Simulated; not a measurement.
**Single-point calculation, with input and output: TaN**

The run: single-point calculation of TaN (P6₃mc, 4 atoms in the cell). Method and program: DFT PBE, scalar-relativistic, plane waves, PAW, no spin polarisation.

The structure derives from an entry of the Crystallography Open Database. Figures and captions count atoms from 1; the log counts them from 0 in places.

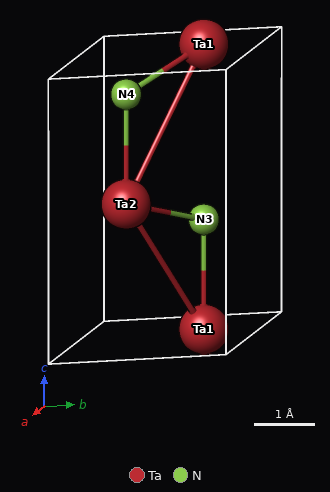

**Figure 1.** The structure as given in the input (ball-and-stick view of the cell of the calculation, seen slightly off an axis; atoms are numbered from 1 in the order of the input).

## Key numbers

- outcome: converged
- space group (tolerance 0.01 Å): P6₃mc (186)
- electrons treated: 36
- free energy: −20629.9825 eV
- Fermi energy: 22.709 eV
- gap on the k-point mesh: none (metallic)
- pressure: 137.06 GPa
- largest force (length of the vector): 2.419 eV/Å
- hardware: 1 thread of Arm Neoverse V1, 24 GiB of memory available, shared host
- wall time: 87 s
- peak memory: 0.35 GiB

## Notes

Spin–orbit coupling is left out, which matters for Ta. The cell is under a pressure of 137 GPa at this level, so it is not at its equilibrium volume.

## Input
```yaml
crystal:
  lattice:
    - [3.05, 0.0, 0.0]
    - [-1.525, 2.6413774815, 0.0]
    - [0.0, 0.0, 4.94]
  atoms:
    - { symbol: Ta, position: [0.3333333333, 0.6666666667, 0.0] }
    - { symbol: Ta, position: [0.6666666667, 0.3333333333, 0.5] }
    - { symbol: "N", position: [0.3333333333, 0.6666666667, 0.385] }
    - { symbol: "N", position: [0.6666666667, 0.3333333333, 0.885] }
basis:
  ecutwfc: 420
  fft_grid_basis: typed
kpoints:
  mp_grid: { grid: [12, 12, 6] }
hamiltonian:
  xc: pbe
  pseudopotentials: { kind: paw }
scf:
  occupations: { method: gaussian, width: 0.05 }
output:
  forces: true
  stress: true
  eigenvalues: true
  bader: true
  write_density: true
  volumetric_format: npy
  elf: true
```

Command:
```bash
dft run input.yaml --threads 1 --pin off --max-ram 3072MiB --backend cpu --events-out ev --progress --plain --runs-dir out
```

## The program's output
```
Engine: dft, aarch64-unknown-linux-gnu
Pseudopotentials: kind: paw
Pseudopotential: Ta, paw, valence charge 13, recommended cutoff 420 eV (normal), Ta.paw
Pseudopotential: N, paw, valence charge 5, recommended cutoff 420 eV (normal), N.paw
Functional definition: PBE
  parameter kappa = 0.804
  parameter beta = 0.06672455060314922
  exchange = pbe_x(kappa = kappa, mu = beta*pi^2/3)
  correlation = pbe_c(beta = beta)
Crystal: 4 atoms, lattice volume = 39.798 Å³
Basis set: ecut = 420 eV, 785 PW (Γ), exchange–correlation on 48×48×72 points (8 copies of the dense FFT grid, shifted against one another)
Bands: 22, of which v1, the nominal top of the filled ones, is band 18 counted from 1 (17 counted from 0)
Symmetry: 12 space group operations
Space group: P63mc (ITA 186), of the structure as read, at distance tolerance 3.4e-5 Å
k-points: 76 of 864 (time reversal used)
Non-local potential: Ta, projectors of the file, l = 0: 3, l = 1: 2, l = 2: 2, l = 3: 1
Non-local potential: N, projectors of the file, l = 0: 2, l = 1: 2, l = 2: 1
PAW form: soft (Blöchl's): semilocal exchange-correlation on the pseudo side does not see the compensation charge
PAW one-centre angular grid: Ta, 590 points (default); XC on 64 Gauss nodes
PAW one-centre angular grid: N, 110 points (default); XC on 64 Gauss nodes
Initial density: superposition of atomic densities (neutral atoms: chi_scale 0, normalization atom), corrected by the library's trained network
Initial wavefunctions: pseudopotential atomic-orbital guess
Functional: x = pbe(κ = 0.804, μ = 0.2195149727645171), c = pbe(β = 0.06672455060314922)
SCF iter   1: F=—  HF=-20630.041782 eV  |F-HF|=—  |Δ(HF+E_count)|=         —  Δρ=2.47e-2  dr2=2.31e-1  ethr=1.77e-3  ⟨swp⟩=5.9  Hψ=7871  notcnv=0
preconditioner: auto → none  [insulator: Δε(μ)=0.076 eV  Ē_g=10.190 eV  σ=0.050 eV  W_gap=0.66  n_scr=10 (ndim 8)  ℏωp=26.3 eV  f_vac=0.000  D(μ)=0.88/eV (n_scr^D=2)  ε∞_Penn≈7.7]
SCF iter   2: F=—  HF=-20629.982560 eV  |F-HF|=—  |Δ(HF+E_count)|=   5.92e-2  Δρ=4.80e-3  dr2=4.25e-3  ethr=6.41e-4  ⟨swp⟩=2.1  Hψ=2969  notcnv=0  defer=9
SCF iter   3: F=—  HF=-20629.982300 eV  |F-HF|=—  |Δ(HF+E_count)|=   2.60e-4  Δρ=1.93e-3  dr2=5.45e-4  ethr=1.18e-5  ⟨swp⟩=2.2  Hψ=2145  notcnv=0  defer=9
SCF iter   4: F=—  HF=-20629.982452 eV  |F-HF|=—  |Δ(HF+E_count)|=   1.52e-4  Δρ=1.34e-4  dr2=3.45e-6  ethr=1.51e-6  ⟨swp⟩=2.3  Hψ=2511  notcnv=0  defer=9
SCF iter   5: F=—  HF=-20629.982470 eV  |F-HF|=—  |Δ(HF+E_count)|=   1.82e-5  Δρ=3.22e-5  dr2=1.18e-7  ethr=9.59e-9  ⟨swp⟩=2.0  Hψ=2831  notcnv=0  defer=9
SCF iter   6: F=-20629.982470 eV  HF=-20629.982470 eV  |F-HF|=2.30e-9  |Δ(HF+E_count)|=   7.52e-8  Δρ=3.78e-6  dr2=3.42e-9  ethr=2.78e-10  ⟨swp⟩=5.4  Hψ=6743  notcnv=0
SCF 1 converged in 6 iterations: F = -20629.982470 eV  dr2 = 3.42e-9
  greatest PAW one-centre occupation: 1.000 electrons in one spin orbital (limit 2), on the Ta atom at site 0 (counted from 0), in its partial waves of l = 0
```

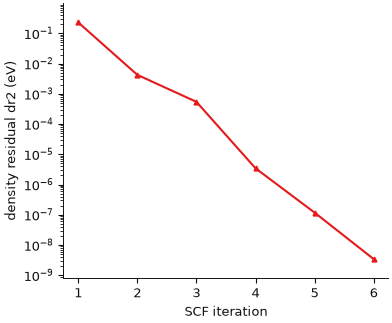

**Figure 2.** Convergence of the self-consistent field: density residual dr2 against the SCF iteration. The residual falls at every step.

```
SCF converged after 6 iterations
Free energy (F): -20629.982470 eV
Harris-Foulkes:  -20629.982470 eV  (|F-HF|=2.30e-9)
Internal energy: -20629.981193 eV  (E = F + TS)
E sigma→0 (E₀):  -20629.981832 eV
Entropy (-TS):   -0.001276 eV (-0.319 meV/atom)
Fermi energy:    22.708985 eV
--- Per-component energies (eV) ---
  E_band       = -46.558606
  E_kinetic    = 1043.961178
  E_local      = -1346.354606  (includes V_loc(G=0)·N_el)
  E_nonlocal   = 134.280281
  E_hartree    = 487.419308
  E_xc         = -569.377917
  E_vxc        = -577.105535  (∫ρ·V_xc dr)
  E_paw        = -17057.595317  (= ΣΔE_a)
  E_vpaw       = -276.179520  (= ΣTr[D̂ρ^β])
  E_aug_tail   = 0.000609  (compensation charges beyond the density's cutoff)
  E_ewald      = -3322.314729
  E_smearing   = -0.001276  (= −TS)
  E_closure    = 0.000000  (closes the sum)
  Σ components = -20629.982470   (vs F -20629.982470, Δ=0.00e0)
--- Forces (eV/Å), atoms counted from 1 ---
  atom   1  Ta     0.00000000    -0.00000000     2.41861832
  atom   2  Ta     0.00000000     0.00000000     2.41861832
  atom   3  N     -0.00000000    -0.00000000    -2.41860893
  atom   4  N     -0.00000000     0.00000000    -2.41860893
  max |Σ_I F_I| component: 1.88e-5 eV/Å
--- Stress (GPa, compression-positive) ---
      145.307333      -0.000000       0.000000
        0.000000     145.307333       0.000000
        0.000000       0.000000     120.568485
  P = ⅓ Tr σ = 137.0610 GPa (1370.610 kbar)
--- Band table (eV; the first three rows and the last of 76) ---
  k-point 0: bands = ["-45.5667", "-45.4703", "-13.3598", "-12.2526", "-12.2526", "-12.0610", "-12.0610", "-11.9982", "3.4478", "5.0356", "13.8851", "13.8851", "14.2254", "14.8448", "14.8448", "15.1622", "21.9178", "21.9178", "22.3475", "24.8577", "25.4130", "25.4130"]
  k-point 1: bands = ["-45.5602", "-45.4767", "-13.2779", "-12.2399", "-12.2399", "-12.1007", "-12.0740", "-12.0740", "3.6172", "5.0003", "13.9261", "13.9261", "14.0311", "14.7531", "14.7531", "14.7946", "22.1801", "22.1801", "22.7336", "25.1738", "25.3751", "25.3751"]
  k-point 2: bands = ["-45.5427", "-45.4945", "-13.0484", "-12.3710", "-12.2052", "-12.2052", "-12.1094", "-12.1094", "4.0423", "4.8510", "13.6997", "14.0536", "14.0536", "14.0929", "14.5265", "14.5265", "22.9140", "22.9140", "23.6126", "24.9292", "24.9292", "25.2260"]
  k-point 75: bands = ["-45.4492", "-45.4492", "-13.2895", "-13.2895", "-12.7625", "-12.7625", "-12.2793", "-12.2793", "6.0793", "6.0793", "13.9340", "13.9340", "15.0613", "15.0613", "16.5626", "16.5626", "20.7249", "20.7249", "24.7038", "24.7038", "25.7212", "25.7212"]
--- Bader charges: 4 sites ---
  site symbol  charge [e]  shift [e]
     0     Ta      1.7257     0.0102
     1     Ta      1.7257     0.0102
     2      N     -1.7257     0.0102
     3      N     -1.7257     0.0102
  estimated error of the sums over rays = 8.3e-4 e
```

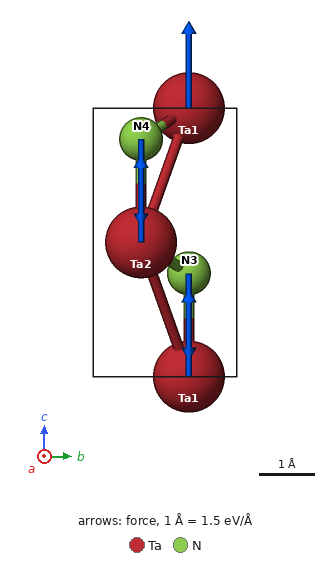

**Figure 3.** Forces on the atoms as blue arrows (ball-and-stick view of the cell of the calculation, along the a axis; atoms are numbered from 1 in the order of the input). The largest act on Ta1, Ta2 (2.42 eV/Å); N3, N4 (2.42 eV/Å). The geometry is not a stationary point of this energy.

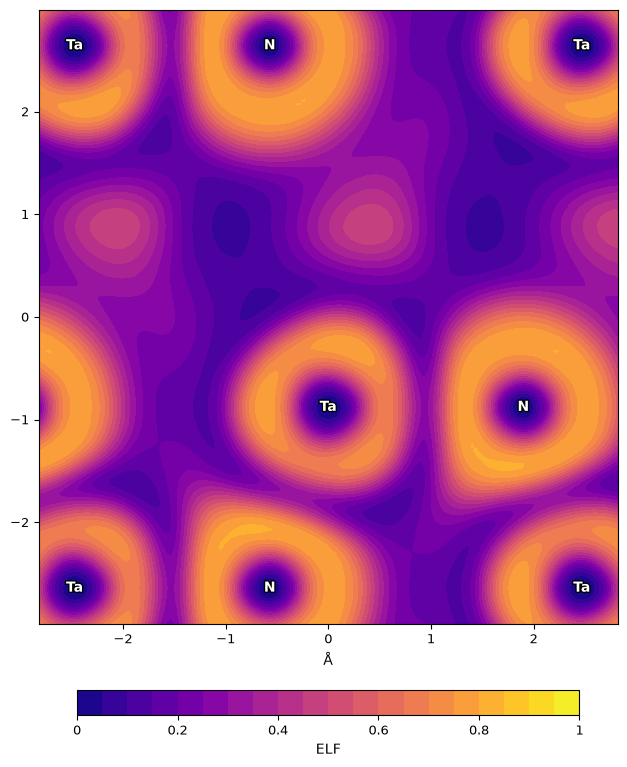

**Figure 4.** ELF on the (110) plane of the conventional cell. Atoms in the plane: Ta and N. Ta–N (1.85 Å): the ELF peaks at about 0.80 in the valence shell of N, 0.6 Å from its nucleus, and drops to about 0.30 between the two atoms. Ta–Ta (3.03 Å): the ELF is about 0.40 at the midpoint; no localised pair between them. Ta–N (1.90 Å): the ELF peaks at about 0.80 in the valence shell of N, 0.6 Å from its nucleus, and drops to about 0.30 between the two atoms (no shared pair; the contact is polar). The strong features right at Ta lie inside the PAW spheres (semicore, d or f shells) and say nothing about bonding. In a PAW calculation such maps are meaningful between the atoms, not at the nuclei.

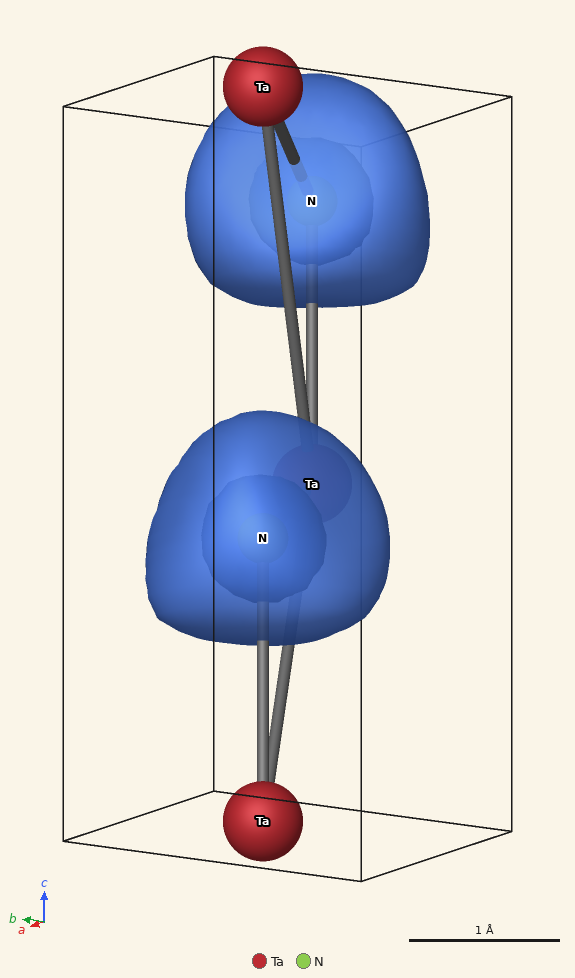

**Figure 5.** Isosurface of the electron localisation function at 0.65 (blue), seen at an oblique angle. Only the valence region is drawn (cores and ρ < 0.01 e/Å³ removed). Sticks mark near contacts. The outline is the cell set on symmetry axes. Along the contacts the grid gives the following. Ta–N (1.85 Å): the ELF peaks at about 0.80 in the valence shell of N, 0.6 Å from its nucleus, and drops to about 0.30 between the two atoms. Ta–Ta (3.03 Å): the ELF is about 0.40 at the midpoint (no localised pair between them).
